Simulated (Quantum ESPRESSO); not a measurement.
# Angle-resolved view of the (110) face of bcc W (8-atom slab), part 2 of 5

Wanted: the bands by layer, the work function or ionisation potential, and valence spectra of the (110) face of bcc W (8-atom slab). Spin–orbit coupling is left out of the bands unless a step names it.

From the literature, measured:
- Work function, clean W(110), literature thermionic value: 5.25 eV (thermionic emission (literature); single crystal used for calibration; Literature thermionic value used here to calibrate the spectrometer). Quoted in “Viable thermionic emission from graphene-covered metals”, 2012, arxiv:1204.5260.
- Band energy, binding energy below Fermi level of the linear surface-band crossing at kx = 0.80 A^-1, ky = 0 (a figure caption prints 0.84 eV instead): 0.96 eV (spin-resolved time-of-flight momentum microscopy (ARPES); clean W(110) single-crystal surface; Paper is inconsistent: a figure caption reportedly prints 0.84 eV for this crossing; described as an anomalous surface resonance.). “Spin texture of time-reversal symmetry invariant surface states on W(110)”, 2016, pmc:4942615.
- Relaxation, clean W(110), change of first interlayer spacing d12: -3.1 % (earlier experiment quoted in table; clean W(110) surface; quoted from earlier experiment; caption says percentage is of the bulk lattice constant, not explicitly of the interlayer spacing). Quoted in “Strain relaxation in small adsorbate islands: O on W(110)”, 2008, arxiv:0804.3953.

Quantum ESPRESSO 7.5; DFT, PBEsol, plane waves, ultrasoft GBRV pseudopotentials, scalar-relativistic.

So far: The starting structure; Relaxation.

## (3) Self-consistent run

The self-consistent run comes first.

Input file scf.in:

```
&control
  calculation = 'scf'
  prefix = 'pes'
  outdir = './tmp'
  pseudo_dir = './pp'
  tprnfor = .true.
/
&system
  ibrav = 0
  nat = 8
  ntyp = 1
  ecutwfc = 40.0
  ecutrho = 200.0
  occupations = 'smearing'
  nbnd = 65
  smearing = 'fd'
  degauss = 0.00367
/
&electrons
  conv_thr = 4.8e-08
  mixing_beta = 0.3
  electron_maxstep = 120
  mixing_mode = 'local-TF'
/
ATOMIC_SPECIES
W 183.8400 w_pbesol_v1.2.uspp.F.UPF
CELL_PARAMETERS angstrom
 3.164999890 0.000000000 0.000000000
 1.582499940 2.237993580 0.000000000
 0.000000000 0.000000000 29.665949060
ATOMIC_POSITIONS crystal
W 0.000000000 0.000000000 0.761091070
W 0.500000000 0.000000000 0.688708030
W 0.000000000 0.000000000 0.613411410
W 0.500000000 0.000000000 0.537719890
W 0.000000000 0.000000000 0.462280110
W 0.500000000 0.000000000 0.386588590
W 0.000000000 0.000000000 0.311291970
W 0.500000000 0.000000000 0.238908930
K_POINTS automatic
16 16 1 0 0 0
```

The run is started by

```sh
$ OMP_NUM_THREADS=1 mpirun -n 4 pw.x -nk 4 -in scf.in > scf.out
```

The log of the run:

```text
[banner, memory and clock lines left out]
Program PWSCF v.7.5 starts

          URL

     Message from routine setup:
     using ibrav=0 with symmetry is DISCOURAGED, use correct ibrav instead

     G-vector sticks info

     bravais-lattice index     =            0
     lattice parameter (alat)  =       5.9810  a.u.
     unit-cell volume          =    1418.0364 (a.u.)^3
     number of atoms/cell      =            8
     number of atomic types    =            1
     number of electrons       =       112.00
     number of Kohn-Sham states=           65
     kinetic-energy cutoff     =      40.0000  Ry
     charge density cutoff     =     200.0000  Ry
     scf convergence threshold =      4.8E-08
     mixing beta               =       0.3000
     number of iterations used =            8  local-TF  mixing
     Exchange-correlation= SLA  PW   PSX  PSC
                           (   1   4  10   8   0   0   0)

     celldm(1)=   5.980983  celldm(2)=   0.000000  celldm(3)=   0.000000
     celldm(4)=   0.000000  celldm(5)=   0.000000  celldm(6)=   0.000000

     crystal axes: (cart. coord. in units of alat)
               a(1) = (   1.000000   0.000000   0.000000 )
               a(2) = (   0.500000   0.707107   0.000000 )
               a(3) = (   0.000000   0.000000   9.373128 )

     reciprocal axes: (cart. coord. in units 2 pi/alat)
               b(1) = (  1.000000 -0.707107  0.000000 )
               b(2) = (  0.000000  1.414213  0.000000 )
               b(3) = (  0.000000  0.000000  0.106688 )

     PseudoPot. # 1 for W  read from file:
     ./pp/w_pbesol_v1.2.uspp.F.UPF
     Pseudo is Ultrasoft + core correction, Zval = 14.0
     Generated by new atomic code, or converted to UPF format
     Using radial grid of  923 points,  8 beta functions with:
                l(1) =   0
                l(2) =   0
                l(3) =   0
                l(4) =   1
                l(5) =   1
                l(6) =   2
                l(7) =   2
                l(8) =   3
     Q(r) pseudized with  6 coefficients,  rinner =    1.350   1.350   1.350
                                                       1.350   1.350   1.350
                                                       1.350

     atomic species   valence    mass     pseudopotential
     W                14.00   183.84000     W ( 1.00)

      8 Sym. Ops., with inversion, found ( 4 have fractional translation)

   Cartesian axes

     site n.     atom                  positions (alat units)
         1        W      tau(   1) = (   0.0000000   0.0000000   7.1338040  )
         2        W      tau(   2) = (   0.5000000   0.0000000   6.4553485  )
         3        W      tau(   3) = (   0.0000000   0.0000000   5.7495837  )
         4        W      tau(   4) = (   0.5000000   0.0000000   5.0401174  )
         5        W      tau(   5) = (   0.0000000   0.0000000   4.3330106  )
         6        W      tau(   6) = (   0.5000000   0.0000000   3.6235443  )
         7        W      tau(   7) = (   0.0000000   0.0000000   2.9177795  )
         8        W      tau(   8) = (   0.5000000   0.0000000   2.2393240  )

     number of k points=    73  Fermi-Dirac smearing, width (Ry)=  0.0037
                       cart. coord. in units 2pi/alat
        k(    1) = (   0.0000000   0.0000000   0.0000000), wk =   0.0078125
        k(    2) = (   0.0000000   0.0883883   0.0000000), wk =   0.0156250
        k(    3) = (   0.0000000   0.1767766   0.0000000), wk =   0.0156250
        k(    4) = (   0.0000000   0.2651650   0.0000000), wk =   0.0156250
        k(    5) = (   0.0000000   0.3535533   0.0000000), wk =   0.0156250
        k(    6) = (   0.0000000   0.4419416   0.0000000), wk =   0.0156250
        k(    7) = (   0.0000000   0.5303299   0.0000000), wk =   0.0156250
        k(    8) = (   0.0000000   0.6187182   0.0000000), wk =   0.0156250
        k(    9) = (   0.0000000  -0.7071066   0.0000000), wk =   0.0078125
        k(   10) = (   0.0625000  -0.0441942   0.0000000), wk =   0.0312500
        k(   11) = (   0.0625000   0.1325825   0.0000000), wk =   0.0312500
        k(   12) = (   0.0625000   0.2209708   0.0000000), wk =   0.0312500
        k(   13) = (   0.0625000   0.3093591   0.0000000), wk =   0.0312500
        k(   14) = (   0.0625000   0.3977474   0.0000000), wk =   0.0312500
        k(   15) = (   0.0625000   0.4861358   0.0000000), wk =   0.0312500
        k(   16) = (   0.0625000   0.5745241   0.0000000), wk =   0.0312500
[...]
k(   66) = (   0.4375000  -0.9280774   0.0000000), wk =   0.0312500
        k(   67) = (   0.4375000  -0.8396890   0.0000000), wk =   0.0312500
        k(   68) = (   0.4375000  -0.7513007   0.0000000), wk =   0.0312500
        k(   69) = (  -0.5000000   0.3535533   0.0000000), wk =   0.0156250
        k(   70) = (  -0.5000000   0.4419416   0.0000000), wk =   0.0312500
        k(   71) = (  -0.5000000   0.5303299   0.0000000), wk =   0.0312500
        k(   72) = (  -0.5000000   0.6187182   0.0000000), wk =   0.0312500
        k(   73) = (  -0.5000000   0.7071066   0.0000000), wk =   0.0156250

     Dense  grid:    67727 G-vectors     FFT dimensions: (  30,  24, 256)

     Smooth grid:    48413 G-vectors     FFT dimensions: (  30,  24, 225)

     Initial potential from superposition of free atoms

     starting charge     111.1975, renormalised to     112.0000

     negative rho (up, down):  4.919E-01 0.000E+00
     Starting wfcs are  104 randomized atomic wfcs

     per-process dynamical memory:   181.9 Mb

     Self-consistent Calculation

     iteration #  1     ecut=    40.00 Ry     beta= 0.30
     Davidson diagonalization with overlap
     ethr =  1.00E-02,  avg # of iterations =  2.0

     negative rho (up, down):  4.909E-01 0.000E+00

     total energy              =   -1272.22753379 Ry
     estimated scf accuracy    <       1.52933259 Ry

     iteration #  2     ecut=    40.00 Ry     beta= 0.30
     Davidson diagonalization with overlap
     ethr =  1.37E-03,  avg # of iterations =  1.0

     negative rho (up, down):  4.921E-01 0.000E+00

     total energy              =   -1272.05697417 Ry
     estimated scf accuracy    <       0.83047595 Ry

     iteration #  3     ecut=    40.00 Ry     beta= 0.30
     Davidson diagonalization with overlap
     ethr =  7.41E-04,  avg # of iterations =  1.9

     negative rho (up, down):  4.990E-01 0.000E+00

     total energy              =   -1272.09378832 Ry
     estimated scf accuracy    <       0.03547854 Ry

     iteration #  4     ecut=    40.00 Ry     beta= 0.30
     Davidson diagonalization with overlap
     ethr =  3.17E-05,  avg # of iterations =  6.8

[...]
-26.0619 -26.0585 -26.0541 -26.0540 -25.9499 -25.9492 -25.8192 -25.8190
     2.1696   2.6084   3.3493   4.2424   5.0076   5.3792   5.4788   5.4915
     8.1354   8.2697   8.5768   9.0184   9.4943   9.8820   9.9544  10.0050
    10.2449  10.2820  10.3156  10.4135  10.5184  10.5197  10.5524  10.9225
    11.0983  11.6689  12.0471  12.4301  12.7686  13.2634  13.2926  13.5037
    13.5662

          k = 0.0000 0.0884 0.0000 (  6029 PWs)   bands (ev):

   -62.4874 -62.4659 -62.4432 -62.4140 -62.3853 -62.3693 -62.2600 -62.2600
   -27.2995 -27.2108 -27.0494 -26.8204 -26.5721 -26.4783 -26.4437 -26.3784
   -26.3278 -26.2810 -26.1840 -26.1489 -26.1136 -26.1133 -26.1060 -26.1002
   -26.0987 -26.0958 -26.0938 -26.0643 -25.9668 -25.9659 -25.8614 -25.8614
     2.3583   2.7939   3.5293   4.4175   5.1833   5.5510   5.6568   5.6678
     8.3240   8.4559   8.7581   9.1920   9.6571   9.8280   9.9882  10.1020
    10.1136  10.3403  10.3663  10.5187  10.5271  10.5369  10.5938  10.7751
    10.8548  11.5955  11.6108  11.8283  12.6639  12.6861  12.6961  13.0278
    13.0472

          k = 0.0000 0.1768 0.0000 (  6029 PWs)   bands (ev):

[...]
12.5189

          k = 0.0000 0.2652 0.0000 (  5997 PWs)   bands (ev):

[...]
12.0635

          k = 0.0000 0.3536 0.0000 (  5999 PWs)   bands (ev):

[...]
12.4540

          k = 0.0000 0.4419 0.0000 (  6020 PWs)   bands (ev):

[...]
13.4943

          k = 0.0000 0.5303 0.0000 (  6036 PWs)   bands (ev):

[...]
14.7216

          k = 0.0000 0.6187 0.0000 (  6050 PWs)   bands (ev):

[...]
15.6597

          k = 0.0000-0.7071 0.0000 (  6058 PWs)   bands (ev):

[...]
16.2519

          k = 0.0625-0.0442 0.0000 (  6020 PWs)   bands (ev):

[...]
13.4307

          k = 0.0625 0.1326 0.0000 (  6035 PWs)   bands (ev):

[...]
12.8839

          k = 0.0625 0.2210 0.0000 (  6016 PWs)   bands (ev):

[...]
12.4124

          k = 0.0625 0.3094 0.0000 (  5993 PWs)   bands (ev):

[...]
12.5085

          k = 0.0625 0.3977 0.0000 (  5997 PWs)   bands (ev):

[...]
13.3570

          k = 0.0625 0.4861 0.0000 (  6044 PWs)   bands (ev):

[...]
14.3494

          k = 0.0625 0.5745 0.0000 (  6072 PWs)   bands (ev):

[...]
k = 0.0625-0.7513 0.0000 (  6078 PWs)   bands (ev):

[...]
k = 0.1250-0.0884 0.0000 (  6041 PWs)   bands (ev):

[...]
k = 0.1250 0.0000 0.0000 (  6018 PWs)   bands (ev):

[...]
k = 0.1250 0.1768 0.0000 (  6043 PWs)   bands (ev):

[...]
k = 0.1250-0.7955 0.0000 (  6086 PWs)   bands (ev):

[...]
k = 0.1250-0.7071 0.0000 (  6094 PWs)   bands (ev):

[...]
k = 0.1875-0.1326 0.0000 (  6050 PWs)   bands (ev):

[...]
k = 0.1875-0.0442 0.0000 (  6060 PWs)   bands (ev):

[...]
k = 0.1875-0.8397 0.0000 (  6080 PWs)   bands (ev):

[...]
k = 0.1875-0.7513 0.0000 (  6086 PWs)   bands (ev):

[...]
k = 0.2500-0.1768 0.0000 (  6067 PWs)   bands (ev):

[...]
k = 0.2500-0.0884 0.0000 (  6070 PWs)   bands (ev):

[...]
k = 0.2500 0.0000 0.0000 (  6100 PWs)   bands (ev):

[...]
k = 0.2500 0.2652 0.0000 (  6073 PWs)   bands (ev):

[...]
k = 0.2500 0.3536 0.0000 (  6051 PWs)   bands (ev):

[...]
k = 0.2500 0.4419 0.0000 (  6037 PWs)   bands (ev):

[...]
k = 0.2500-0.8839 0.0000 (  6063 PWs)   bands (ev):

[...]
k = 0.2500-0.7955 0.0000 (  6076 PWs)   bands (ev):

[...]
k = 0.2500-0.7071 0.0000 (  6084 PWs)   bands (ev):

[...]
k = 0.3125-0.2210 0.0000 (  6088 PWs)   bands (ev):

[...]
k = 0.3125 0.3094 0.0000 (  6083 PWs)   bands (ev):

[...]
k = 0.3125 0.3977 0.0000 (  6063 PWs)   bands (ev):

[...]
k = 0.3750 0.0000 0.0000 (  6090 PWs)   bands (ev):

[...]
k = 0.3750 0.3536 0.0000 (  6068 PWs)   bands (ev):

[...]
k = 0.4375-0.3094 0.0000 (  6094 PWs)   bands (ev):

[...]
k = 0.4375-0.2210 0.0000 (  6094 PWs)   bands (ev):

[...]
k = 0.4375-0.1326 0.0000 (  6083 PWs)   bands (ev):

[...]
k = 0.4375-0.0442 0.0000 (  6081 PWs)   bands (ev):

[...]
k = 0.4375-1.0165 0.0000 (  6075 PWs)   bands (ev):

[...]
k = 0.4375-0.9281 0.0000 (  6056 PWs)   bands (ev):

[...]
14.4100

          k = 0.4375-0.8397 0.0000 (  6069 PWs)   bands (ev):

[...]
14.5705

          k = 0.4375-0.7513 0.0000 (  6082 PWs)   bands (ev):

[...]
14.7018

          k =-0.5000 0.3536 0.0000 (  6048 PWs)   bands (ev):

[...]
14.4446

          k =-0.5000 0.4419 0.0000 (  6088 PWs)   bands (ev):

[...]
14.3166

          k =-0.5000 0.5303 0.0000 (  6074 PWs)   bands (ev):

[...]
14.4668

          k =-0.5000 0.6187 0.0000 (  6085 PWs)   bands (ev):

[...]
14.5561

          k =-0.5000 0.7071 0.0000 (  6062 PWs)   bands (ev):

   -62.3749 -62.3674 -62.3602 -62.3587 -62.3482 -62.3481 -62.2125 -62.2125
   -27.1036 -27.0933 -27.0443 -27.0151 -26.9209 -26.8836 -26.7594 -26.7016
   -26.6827 -26.6587 -26.6477 -26.5975 -26.5487 -26.5309 -26.5137 -26.4900
   -26.3448 -26.3422 -26.3420 -26.3349 -26.2261 -26.2135 -26.1477 -26.1425
     6.4660   6.5117   6.6673   6.9431   7.3119   7.7615   8.2520   8.3968
     8.4200   8.4447   8.5197   8.5961   8.6607   8.7214   8.7707   9.0900
     9.3262   9.4979   9.7424   9.9660  10.0514  10.2873  10.7879  10.7998
    10.8330  11.5273  12.2041  12.9927  13.0252  13.5031  13.7506  14.3095
    14.3812

     the Fermi energy is    11.6812 ev

!    total energy              =   -1272.09613070 Ry
     estimated scf accuracy    <       0.00000002 Ry
     smearing contrib. (-TS)   =      -0.00324545 Ry
     internal energy E=F+TS    =   -1272.09288524 Ry

     The total energy is F=E-TS. E is the sum of the following terms:
     one-electron contribution =   -9567.32074866 Ry
     hartree contribution      =    4806.83954415 Ry
     xc contribution           =    -327.97350454 Ry
     ewald contribution        =    3816.36182381 Ry

     convergence has been achieved in  19 iterations

     negative rho (up, down):  5.114E-01 0.000E+00

     Forces acting on atoms (cartesian axes, Ry/au):

     atom    1 type  1   force =     0.00000000    0.00000000   -0.00165019
     atom    2 type  1   force =     0.00000000    0.00000000    0.00067525
     atom    3 type  1   force =     0.00000000    0.00000000   -0.00768333
     atom    4 type  1   force =     0.00000000    0.00000000    0.00447348
     atom    5 type  1   force =     0.00000000    0.00000000   -0.00447348
     atom    6 type  1   force =     0.00000000   -0.00000000    0.00768333
     atom    7 type  1   force =     0.00000000    0.00000000   -0.00067525
     atom    8 type  1   force =     0.00000000    0.00000000    0.00165019

     Total force =     0.012824     Total SCF correction =     0.001091

     XML data file, charge density, pseudopotentials, collected wavefunctions

                                        0.00s GPU  (    1609 calls)
```

Wall time 6.7 min (4 MPI ranks of Intel Xeon at 2.70GHz, shared host).

This step gave:

```yaml
free_energy: -17307.7496 eV
fermi_energy: 11.68 eV
```

## (4) Planar potential and vacuum level

pp.x writes the bare plus Hartree potential and average.x takes its planar mean, whose flat part in the vacuum is the vacuum level.

Input file pp.in:

```
&inputpp
  prefix = 'pes'
  outdir = './tmp'
  filplot = 'v.dat'
  plot_num = 11
/
```

Input file average.in:

```
1
v.dat
1.0
400
3
3.779
```

The run is started by

```sh
$ OMP_NUM_THREADS=1 pp.x -in pp.in > pp.out
$ OMP_NUM_THREADS=1 average.x < average.in > average.out
```

The log of the run:

```text
[banner, memory and clock lines left out]
Program POST-PROC v.7.5 starts

          URL

     ./tmp/pes.save/

     IMPORTANT: XC functional enforced from input :
     Exchange-correlation= PBESOL
                           (   1   4  10   8   0   0   0)
     Any further DFT definition will be discarded
     Please, verify this is what you really want

     G-vector sticks info

     negative rho (up, down):  5.114E-01 0.000E+00

     Calling punch_plot, plot_num =  11
     Writing data to file  v.dat
     Message from routine chdens:
     namelist plot not found or invalid, exiting
```

Elapsed: 4.8 s, on 1 MPI rank.

This step gave:

```yaml
work_function_upper_face: 4.919 eV
work_function_lower_face: 4.919 eV
```

The planar mean, electrostatic potential oscillates, so the rows of the table below give means over windows of 2.22 Å about each position, cut where the curve ends. Its maxima inside the range that stand out by 2 % of the span (Å: eV): 8.2: -3.50, 10.4: -2.80, 12.6: -2.56, 14.8: -2.65, 17.1: -2.56, 19.3: -2.80, 21.5: -3.50. Its minima: 7.1: -15.1, 9.3: -15.6, 11.5: -15.5, 13.7: -15.5, 15.9: -15.5, 18.2: -15.5, 20.4: -15.6, 22.5: -15.1.

From the Fermi level. Table of planar mean, electrostatic potential by z; means over each step:

| z (Å) | planar mean, electrostatic potential (eV) |
| --- | --- |
| 1.11 | 4.92 |
| 3.33 | 4.90 |
| 5.55 | 0.806 |
| 7.77 | -9.84 |
| 9.99 | -9.55 |
| 12.21 | -9.38 |
| 14.43 | -9.45 |
| 16.65 | -9.39 |
| 18.87 | -9.52 |
| 21.09 | -10.0 |
| 23.31 | -5.94 |
| 25.53 | 4.77 |
| 27.75 | 4.92 |

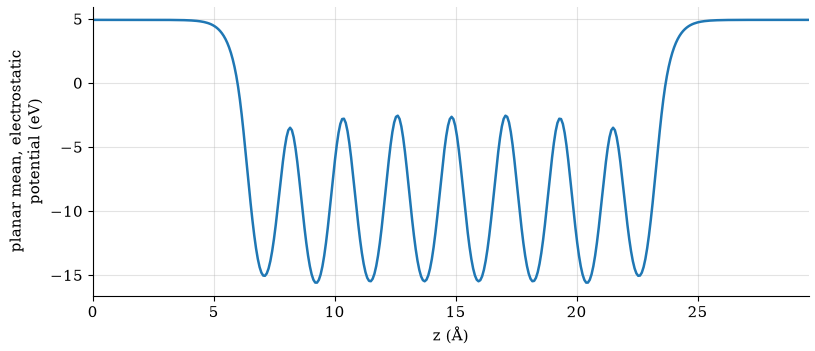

Planar mean, electrostatic potential, plotted against z.

(Part 2 of 5 ends here.)

[Logs are printed without paths, hosts, clocks, repeated set-up lines and the standing remarks that a program may print on its own settings, such as how far it seeks lower states.]

[Hosts, paths, dates, database ids (printed as entryN), source tags and the programs' standing remarks are cut or masked in the printed files.]

[Maps of the electrostatic potential energy from the unnamed code leave out the sawtooth potential of an applied field or a dipole correction, so their vacuum need not be flat; work functions include it.]
